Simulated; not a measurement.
# HfO₂: states at the band edges and the Seebeck coefficient

HfO₂ (space group P4̄2₁m, No. 113); a = 5.134 Å and c = 4.893 Å. The bands were computed in the unnamed code with PBEsol on 8 × 8 × 10 k-points. The curves assume rigid bands and one relaxation time τ for all carriers.

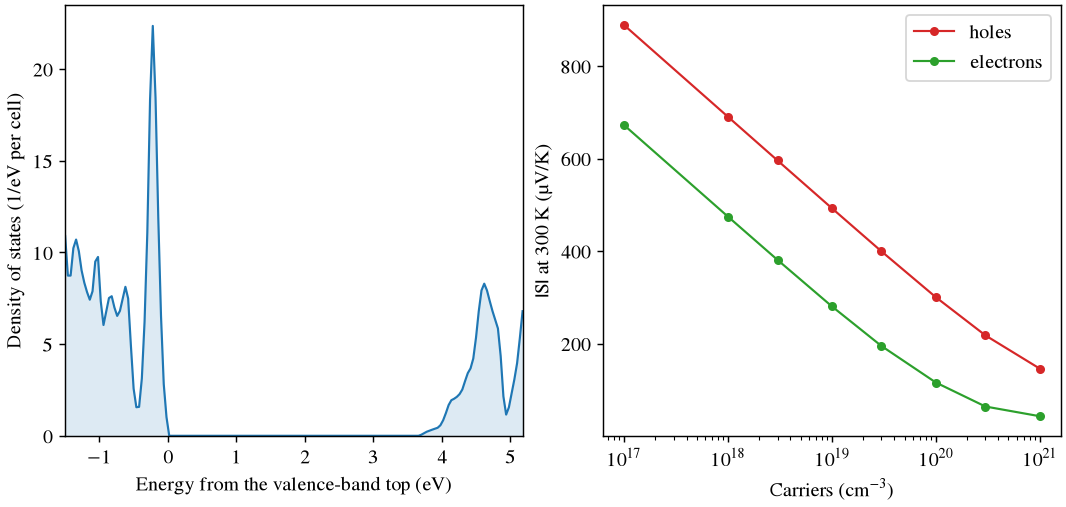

The computed gap is 3.70 eV; gaps from PBEsol are as a rule too small. Within 0.3 eV of the edges of the gap the cell has 3.5 states below and 0.092 above, both spins counted. Where an edge holds more states, the same number of carriers leaves the Fermi level further out of the band, so |S| is larger for holes: 300 against 116 µV/K for electrons at 10²⁰ cm⁻³. The bands have no spin–orbit coupling, which in a crystal with Hf shifts and splits the band edges somewhat. This is not the usual form of HfO₂, which has the space group P2₁/c.

Wall times in the study that this comes from, which may hold more runs than are used here (unnamed code, PBEsol, HfO2, 12 atoms, k-mesh 4×4×4, cutoff 600 eV), all on 8 threads of Arm Neoverse V1, shared host:

| run | dense mesh | runs | wall time |
| --- | --- | --- | --- |
| SCF | – | 1 | 8.2 s |
| cell relaxation | – | 2 | 26 to 84 s each |
| SCF, dense-mesh levels and bands, from a saved state | 8×8×10 | 1 | 71 s |
| SCF and states at listed k-points, from a saved state | – | 1 | 81 s |

Each time is that of one step. Some steps read the files of earlier runs, which need not all be listed here.
